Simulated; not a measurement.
Geometry relaxation of Ti3Si (part 1 of 2)

The run: geometry relaxation of Ti3Si (slab, 4 atoms in the cell). Method and program: DFT PBE, scalar-relativistic, plane waves, PAW, PAW set soft_1, no spin polarisation.

The structure derives from an entry of the Crystallography Open Database. The input holds or restrains some coordinates. Forces given for the steps count only the free coordinates. Figures and captions count atoms from 1; the log counts them from 0 in places.

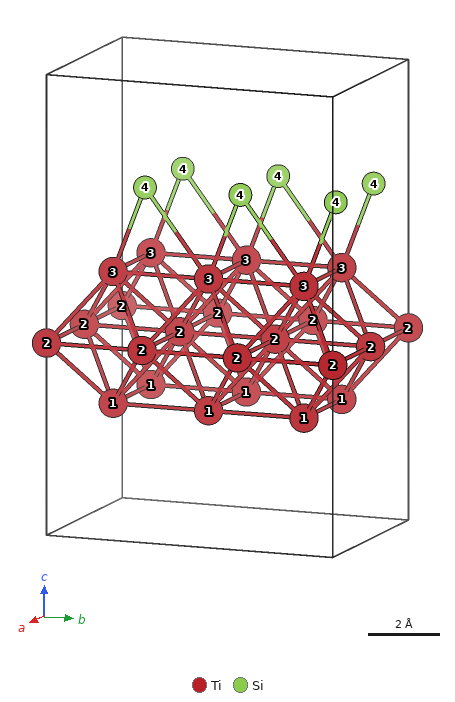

The structure as given in the input (ball-and-stick view of the 2 × 3 repeat of the cell, with the vacuum cut short, seen slightly off an axis; atoms are numbered from 1 in the order of the input). An atom can appear more than once, as a periodic image.

## Input
```yaml
crystal:
  lattice:
    - [2.9075446931, 0.0, 0.0]
    - [0.0, 2.9075446931, 0.0]
    - [0.0, 0.0, 19.3059825779]
  atoms:
    - { symbol: Ti, position: [0.5, 0.5, 0.2071896617] }
    - { symbol: Ti, position: [0.0, 0.0, 0.3057583565] }
    - { symbol: Ti, position: [0.5, 0.5, 0.4043297225] }
    - { symbol: Si, position: [0.5, 0.8333333333, 0.5338111575] }
basis:
  ecutwfc: 420
kpoints:
  mp_grid: { grid: [9, 9, 1] }
hamiltonian:
  xc: pbe
  pseudopotentials: { kind: paw, paw: { folder: soft_1 } }
scf:
  occupations: { method: gaussian, width: 0.1 }
output:
  forces: true
  eigenvalues: true
  write_density: true
  write_potential: true
  elf: true
  volumetric_format: npy
relax:
  adjacent_minimum: "off"
  f_tol: 0.025
  max_steps: 16
  constraints: [{ sites: [0, 1, 2] }, { sites: [3], fix: xy }]
efield:
  axis: 3
  dipole_correction: true
  ramp_width: 0.04
```

Hardware: 1 thread of Arm Neoverse V1, 24 GiB of memory available, shared host.

Launched with:
```bash
dft run input.yaml --threads 1 --pin off --max-ram 3072MiB --backend cpu --events-out ev --progress --plain --runs-dir out
```

## Log
```
Engine: dft, aarch64-unknown-linux-gnu
Pseudopotentials: kind: paw
Pseudopotential: Ti, paw, valence charge 12, recommended cutoff 420 eV (normal), [file]
Pseudopotential: Si, paw, valence charge 4, recommended cutoff 420 eV (normal), [file]
Functional definition: PBE
  parameter kappa = 0.804
  parameter beta = 0.06672455060314922
  exchange = pbe_x(kappa = kappa, mu = beta*pi^2/3)
  correlation = pbe_c(beta = beta)
Crystal: 4 atoms, lattice volume = 163.209 Å³
Basis set: ecut = 420 eV, 3157 PW (Γ), exchange–correlation on 40×40×270 points (8 copies of the dense FFT grid, shifted against one another)
Bands: 24, of which v1, the nominal top of the filled ones, is band 20 counted from 1 (19 counted from 0)
Symmetry: 2 space group operations
Space group: Pm (ITA 6), of the structure as read, at distance tolerance 5.5e-5 Å
k-points: 25 of 81 (time reversal used)
Non-local potential: Ti, projectors of the file, l = 0: 3, l = 1: 2, l = 2: 3, l = 3: 1
Non-local potential: Si, projectors of the file, l = 0: 2, l = 1: 2, l = 2: 1
PAW form: soft (Blöchl's): semilocal exchange-correlation on the pseudo side does not see the compensation charge
PAW one-centre angular grid: Ti, 590 points (default); XC on 64 Gauss nodes
PAW one-centre angular grid: Si, 110 points (default); XC on 64 Gauss nodes
Initial density: superposition of atomic densities (neutral atoms: chi_scale 0, normalization atom)
Initial wavefunctions: pseudopotential atomic-orbital guess
Functional: x = pbe(κ = 0.804, μ = 0.2195149727645171), c = pbe(β = 0.06672455060314922)
SCF iter   1: F=—  HF=-8137.198875 eV  |F-HF|=—  |Δ(HF+E_count)|=         —  Δρ=6.44e-2  dr2=8.43e1  ethr=3.10e-3  p=0.000 e·Å  D=3.79e-7 V/Å  ΔV_dip=-0.00 eV  dr2_dipole=7.54e0  V_vac-E_F(+/−)=7.82/7.82 eV  ⟨swp⟩=8.1  Hψ=3152  notcnv=0
efield: sawtooth ramp at fractional position 0.8505 (placed from the atoms, in the widest stretch of the axis that holds none; the zero of the levels goes with the place), width 0.0400; the density the first Hamiltonian is built on has a dipole p = 0.000 e·Å; the dipole correction subtracts the counter field D = 3.79e-7 V/Å, which shifts the + side's vacuum level by -0.00 eV against the − side's; the planar-averaged density in the ramp window peaks in size at 6.9e-6 e/Å³
preconditioner: auto → LDOS  [metal: Δε(μ)=0.053 eV  Ē_g=3.204 eV  σ=0.100 eV  W_gap=0.29  n_scr=12 (ndim 8)  ℏωp=11.6 eV  f_vac=0.457  D(μ)=2.99/eV (n_scr^D=10)  β→1.0]
SCF iter   2: F=—  HF=-8146.775960 eV  |F-HF|=—  |Δ(HF+E_count)|=    9.58e0  Δρ=1.15e-1  dr2=4.21e2  ethr=3.10e-3  p=-0.214 e·Å  D=-2.38e-1 V/Å  ΔV_dip=4.59 eV  dr2_dipole=9.54e1  V_vac-E_F(+/−)=1.35/-3.24 eV  ⟨swp⟩=12.4  Hψ=4432  notcnv=0  defer=3  recentre
SCF iter   3: F=—  HF=-8133.327740 eV  |F-HF|=—  |Δ(HF+E_count)|=    1.34e1  Δρ=2.15e-2  dr2=8.23e0  ethr=3.10e-3  p=0.047 e·Å  D=5.17e-2 V/Å  ΔV_dip=-1.00 eV  dr2_dipole=3.95e-1  V_vac-E_F(+/−)=6.53/7.56 eV  ⟨swp⟩=8.2  Hψ=2993  notcnv=0  defer=1
SCF iter   4: F=—  HF=-8132.928818 eV  |F-HF|=—  |Δ(HF+E_count)|=   3.99e-1  Δρ=9.40e-3  dr2=1.85e0  ethr=3.10e-3  p=0.167 e·Å  D=1.86e-1 V/Å  ΔV_dip=-3.58 eV  dr2_dipole=8.02e-1  V_vac-E_F(+/−)=5.75/9.29 eV  ⟨swp⟩=3.2  Hψ=1100  notcnv=0  defer=4
SCF iter   5: F=—  HF=-8132.793233 eV  |F-HF|=—  |Δ(HF+E_count)|=   1.36e-1  Δρ=5.02e-3  dr2=4.23e-1  ethr=3.10e-3  p=0.127 e·Å  D=1.41e-1 V/Å  ΔV_dip=-2.72 eV  dr2_dipole=2.35e-1  V_vac-E_F(+/−)=5.60/8.28 eV  ⟨swp⟩=2.4  Hψ=715  notcnv=0  defer=4
SCF iter   6: F=—  HF=-8132.666296 eV  |F-HF|=—  |Δ(HF+E_count)|=   1.27e-1  Δρ=4.78e-3  dr2=1.80e-1  ethr=1.06e-3  p=0.011 e·Å  D=1.23e-2 V/Å  ΔV_dip=-0.24 eV  dr2_dipole=6.17e-3  V_vac-E_F(+/−)=5.24/5.46 eV  ⟨swp⟩=3.6  Hψ=908  notcnv=0  defer=6
SCF iter   7: F=—  HF=-8132.669408 eV  |F-HF|=—  |Δ(HF+E_count)|=   3.11e-3  Δρ=3.24e-3  dr2=2.81e-1  ethr=4.49e-4  p=-0.129 e·Å  D=-1.43e-1 V/Å  ΔV_dip=2.76 eV  dr2_dipole=1.96e-1  V_vac-E_F(+/−)=5.00/2.26 eV  ⟨swp⟩=3.0  Hψ=949  notcnv=0  defer=5  recentre
SCF iter   8: F=—  HF=-8132.648307 eV  |F-HF|=—  |Δ(HF+E_count)|=   2.11e-2  Δρ=1.05e-3  dr2=8.02e-3  ethr=4.49e-4  p=-0.074 e·Å  D=-8.16e-2 V/Å  ΔV_dip=1.57 eV  dr2_dipole=1.36e-3  V_vac-E_F(+/−)=5.05/3.49 eV  ⟨swp⟩=2.2  Hψ=720  notcnv=0
SCF iter   9: F=—  HF=-8132.648174 eV  |F-HF|=—  |Δ(HF+E_count)|=   1.33e-4  Δρ=4.37e-4  dr2=3.04e-3  ethr=2.01e-5  p=-0.081 e·Å  D=-8.99e-2 V/Å  ΔV_dip=1.74 eV  dr2_dipole=2.20e-3  V_vac-E_F(+/−)=5.06/3.34 eV  ⟨swp⟩=2.3  Hψ=821  notcnv=0
SCF iter  10: F=—  HF=-8132.648312 eV  |F-HF|=—  |Δ(HF+E_count)|=   1.38e-4  Δρ=4.42e-4  dr2=1.03e-3  ethr=7.59e-6  p=-0.065 e·Å  D=-7.23e-2 V/Å  ΔV_dip=1.40 eV  dr2_dipole=2.92e-4  V_vac-E_F(+/−)=5.09/3.70 eV  ⟨swp⟩=2.6  Hψ=752  notcnv=0
SCF iter  11: F=—  HF=-8132.648665 eV  |F-HF|=—  |Δ(HF+E_count)|=   3.53e-4  Δρ=2.75e-4  dr2=7.78e-4  ethr=2.58e-6  p=-0.064 e·Å  D=-7.04e-2 V/Å  ΔV_dip=1.36 eV  dr2_dipole=3.67e-4  V_vac-E_F(+/−)=5.11/3.75 eV  ⟨swp⟩=2.0  Hψ=694  notcnv=0
SCF iter  12: F=—  HF=-8132.648829 eV  |F-HF|=—  |Δ(HF+E_count)|=   1.64e-4  Δρ=7.66e-5  dr2=6.23e-5  ethr=1.94e-6  p=-0.064 e·Å  D=-7.08e-2 V/Å  ΔV_dip=1.37 eV  dr2_dipole=3.10e-5  V_vac-E_F(+/−)=5.12/3.75 eV  ⟨swp⟩=2.0  Hψ=630  notcnv=0
SCF iter  13: F=-8132.648851 eV  HF=-8132.648853 eV  |F-HF|=2.04e-6  |Δ(HF+E_count)|=   2.45e-5  Δρ=2.91e-5  dr2=5.83e-6  ethr=3.91e-8  p=-0.064 e·Å  D=-7.09e-2 V/Å  ΔV_dip=1.37 eV  dr2_dipole=1.91e-6  V_vac-E_F(+/−)=5.12/3.75 eV  ⟨swp⟩=23.5  Hψ=7538  notcnv=0
WARN: efield: at this solve's end the planar-averaged density reaches 1.92e-5 e/Å³ inside the ramp window [0.7987, 0.9423] (bound 1e-5 e/Å³); the window's nearer edge stands 5.11 Å from this solve's nearest atom along the axis. Its work functions, free energy, forces, stress, dipole, levels and responses can be off, and this figure does not tell by how much. A short vacuum, a low `basis.ecutwfc` or `basis.ecutrho_ratio` and negative occupations (`scf.occupations.method`) can put density there. See the manual's quickstart, § The vacuum guard
SCF 1 converged in 13 iterations: F = -8132.648851 eV  dr2 = 5.83e-6
  Residual-converged pass: ⟨swp⟩=1.2  Hψ=704  notcnv=0  max |occ|·‖R‖ = 7.1e-9 eV (tolerance 1.0e-8 eV)  dr2=5.83e-6  dr2_onsite=4.69e-8  max |Δocc| = 1.2e-10
  greatest PAW one-centre occupation: 0.999 electrons in one spin orbital (limit 2), on the Ti atom at site 1 (counted from 0), in its partial waves of l = 0
relax step   1: F+E_penalty+E_count = -8132.64885139 eV  Δ(F+E_penalty+E_count) = +0.000e0 eV  max|allowed force component| = 1.603e-1 eV/Å  Δτ_max = 0.0000 Å  (13 SCF iters, dr2 threshold 1.56e-5 eV, accepted)
Initial density: handed on by an earlier stage of this run
Initial wavefunctions: those handed on with the density
iter 1 solved again at ethr=1.35e-4 eV; its pass at ethr=3.10e-3 eV (dr2=5.41e-2 eV) is discarded
SCF iter   1: F=—  HF=-8132.654825 eV  |F-HF|=—  |Δ(HF+E_count)|=         —  Δρ=2.13e-3  dr2=5.77e-2  ethr=1.35e-4  p=-0.064 e·Å  D=-7.09e-2 V/Å  ΔV_dip=1.37 eV  dr2_dipole=1.75e-2  V_vac-E_F(+/−)=5.13/3.76 eV  ⟨swp⟩=1.2  Hψ=1887  notcnv=0
efield: sawtooth ramp at fractional position 0.8505 (handed on by an earlier solve), width 0.0400; the density the first Hamiltonian is built on has a dipole p = -0.064 e·Å; the dipole correction subtracts the counter field D = -7.09e-2 V/Å, which shifts the + side's vacuum level by +1.37 eV against the − side's; the planar-averaged density in the ramp window peaks in size at 2.0e-5 e/Å³
preconditioner: auto → LDOS  [metal: Δε(μ)=0.015 eV  Ē_g=2.902 eV  σ=0.100 eV  W_gap=0.08  n_scr=12 (ndim 8)  ℏωp=11.6 eV  f_vac=0.473  D(μ)=7.38/eV (n_scr^D=60)  β→1.0]
SCF iter   2: F=—  HF=-8132.653458 eV  |F-HF|=—  |Δ(HF+E_count)|=   1.37e-3  Δρ=1.43e-3  dr2=1.05e-2  ethr=1.35e-4  p=-0.064 e·Å  D=-7.07e-2 V/Å  ΔV_dip=1.37 eV  dr2_dipole=1.53e-4  V_vac-E_F(+/−)=5.12/3.75 eV  ⟨swp⟩=2.0  Hψ=722  notcnv=0
SCF iter   3: F=—  HF=-8132.652687 eV  |F-HF|=—  |Δ(HF+E_count)|=   7.71e-4  Δρ=7.17e-4  dr2=3.09e-3  ethr=2.62e-5  p=-0.066 e·Å  D=-7.31e-2 V/Å  ΔV_dip=1.41 eV  dr2_dipole=2.02e-4  V_vac-E_F(+/−)=5.16/3.75 eV  ⟨swp⟩=2.0  Hψ=787  notcnv=0
SCF iter   4: F=—  HF=-8132.652484 eV  |F-HF|=—  |Δ(HF+E_count)|=   2.03e-4  Δρ=1.43e-4  dr2=2.39e-4  ethr=7.74e-6  p=-0.066 e·Å  D=-7.26e-2 V/Å  ΔV_dip=1.40 eV  dr2_dipole=6.49e-5  V_vac-E_F(+/−)=5.15/3.75 eV  ⟨swp⟩=2.0  Hψ=751  notcnv=0
SCF iter   5: F=—  HF=-8132.652565 eV  |F-HF|=—  |Δ(HF+E_count)|=   8.08e-5  Δρ=6.90e-5  dr2=2.29e-5  ethr=5.98e-7  p=-0.065 e·Å  D=-7.26e-2 V/Å  ΔV_dip=1.40 eV  dr2_dipole=4.62e-6  V_vac-E_F(+/−)=5.15/3.75 eV  ⟨swp⟩=2.1  Hψ=773  notcnv=0
SCF iter   6: F=-8132.652564 eV  HF=-8132.652565 eV  |F-HF|=9.09e-7  |Δ(HF+E_count)|=   3.30e-7  Δρ=1.93e-5  dr2=1.37e-6  ethr=4.02e-9  p=-0.066 e·Å  D=-7.26e-2 V/Å  ΔV_dip=1.40 eV  dr2_dipole=1.64e-7  V_vac-E_F(+/−)=5.15/3.75 eV  ⟨swp⟩=14.4  Hψ=5594  notcnv=0
WARN: efield: at this solve's end the planar-averaged density reaches 1.91e-5 e/Å³ inside the ramp window [0.7987, 0.9423] (bound 1e-5 e/Å³); the window's nearer edge stands 5.11 Å from this solve's nearest atom along the axis. Its work functions, free energy, forces, stress, dipole, levels and responses can be off, and this figure does not tell by how much. A short vacuum, a low `basis.ecutwfc` or `basis.ecutrho_ratio` and negative occupations (`scf.occupations.method`) can put density there. See the manual's quickstart, § The vacuum guard
SCF 2 converged in 6 iterations: F = -8132.652564 eV  dr2 = 1.37e-6
relax step   2: F+E_penalty+E_count = -8132.65256405 eV  Δ(F+E_penalty+E_count) = -3.713e-3 eV  max|allowed force component| = 3.305e-2 eV/Å  Δτ_max = 0.0561 Å  (6 SCF iters, dr2 threshold 1.61e-6 eV, accepted)
SCF iter   1: F=—  HF=-8132.652667 eV  |F-HF|=—  |Δ(HF+E_count)|=         —  Δρ=3.40e-4  dr2=1.45e-3  ethr=3.64e-5  p=-0.066 e·Å  D=-7.26e-2 V/Å  ΔV_dip=1.40 eV  dr2_dipole=4.52e-4  V_vac-E_F(+/−)=5.15/3.75 eV  ⟨swp⟩=1.4  Hψ=1019  notcnv=0
efield: sawtooth ramp at fractional position 0.8505 (handed on by an earlier solve), width 0.0400; the density the first Hamiltonian is built on has a dipole p = -0.066 e·Å; the dipole correction subtracts the counter field D = -7.26e-2 V/Å, which shifts the + side's vacuum level by +1.40 eV against the − side's; the planar-averaged density in the ramp window peaks in size at 1.9e-5 e/Å³
preconditioner: auto → LDOS  [metal: Δε(μ)=0.021 eV  Ē_g=2.902 eV  σ=0.100 eV  W_gap=0.12  n_scr=12 (ndim 8)  ℏωp=11.6 eV  f_vac=0.472  D(μ)=7.42/eV (n_scr^D=60)  β→1.0]
SCF iter   2: F=—  HF=-8132.652640 eV  |F-HF|=—  |Δ(HF+E_count)|=   2.73e-5  Δρ=2.15e-4  dr2=2.29e-4  ethr=3.63e-6  p=-0.065 e·Å  D=-7.25e-2 V/Å  ΔV_dip=1.40 eV  dr2_dipole=1.62e-8  V_vac-E_F(+/−)=5.15/3.75 eV  ⟨swp⟩=1.5  Hψ=812  notcnv=0
SCF iter   3: F=—  HF=-8132.652624 eV  |F-HF|=—  |Δ(HF+E_count)|=   1.61e-5  Δρ=1.03e-4  dr2=6.02e-5  ethr=5.73e-7  p=-0.065 e·Å  D=-7.23e-2 V/Å  ΔV_dip=1.40 eV  dr2_dipole=4.52e-6  V_vac-E_F(+/−)=5.15/3.75 eV  ⟨swp⟩=2.0  Hψ=797  notcnv=0
SCF iter   4: F=—  HF=-8132.652716 eV  |F-HF|=—  |Δ(HF+E_count)|=   9.17e-5  Δρ=1.85e-5  dr2=3.57e-6  ethr=1.51e-7  p=-0.065 e·Å  D=-7.24e-2 V/Å  ΔV_dip=1.40 eV  dr2_dipole=1.22e-6  V_vac-E_F(+/−)=5.15/3.75 eV  ⟨swp⟩=2.0  Hψ=756  notcnv=0
SCF iter   5: F=—  HF=-8132.652715 eV  |F-HF|=—  |Δ(HF+E_count)|=   2.40e-7  Δρ=7.83e-6  dr2=2.84e-7  ethr=8.94e-9  p=-0.065 e·Å  D=-7.24e-2 V/Å  ΔV_dip=1.40 eV  dr2_dipole=6.53e-8  V_vac-E_F(+/−)=5.15/3.75 eV  ⟨swp⟩=2.0  Hψ=793  notcnv=0
SCF iter   6: F=-8132.652715 eV  HF=-8132.652715 eV  |F-HF|=4.00e-9  |Δ(HF+E_count)|=   1.84e-8  Δρ=2.31e-6  dr2=1.89e-8  ethr=2.50e-10  p=-0.065 e·Å  D=-7.24e-2 V/Å  ΔV_dip=1.40 eV  dr2_dipole=7.68e-10  V_vac-E_F(+/−)=5.15/3.75 eV  ⟨swp⟩=11.7  Hψ=4390  notcnv=0
WARN: efield: at this solve's end the planar-averaged density reaches 1.92e-5 e/Å³ inside the ramp window [0.7987, 0.9423] (bound 1e-5 e/Å³); the window's nearer edge stands 5.11 Å from this solve's nearest atom along the axis. Its work functions, free energy, forces, stress, dipole, levels and responses can be off, and this figure does not tell by how much. A short vacuum, a low `basis.ecutwfc` or `basis.ecutrho_ratio` and negative occupations (`scf.occupations.method`) can put density there. See the manual's quickstart, § The vacuum guard
SCF 3 converged in 6 iterations: F = -8132.652715 eV  dr2 = 1.89e-8
relax step   3: F+E_penalty+E_count = -8132.65271533 eV  Δ(F+E_penalty+E_count) = -1.513e-4 eV  max|allowed force component| = 4.558e-4 eV/Å  Δτ_max = 0.0089 Å  (6 SCF iters, accepted)
```

Time and hardware: the PBE relaxation behind this (4 atoms in its input) took 47 s of wall time on one thread of Arm Neoverse V1. The machine was shared with other jobs. The program was a development build.
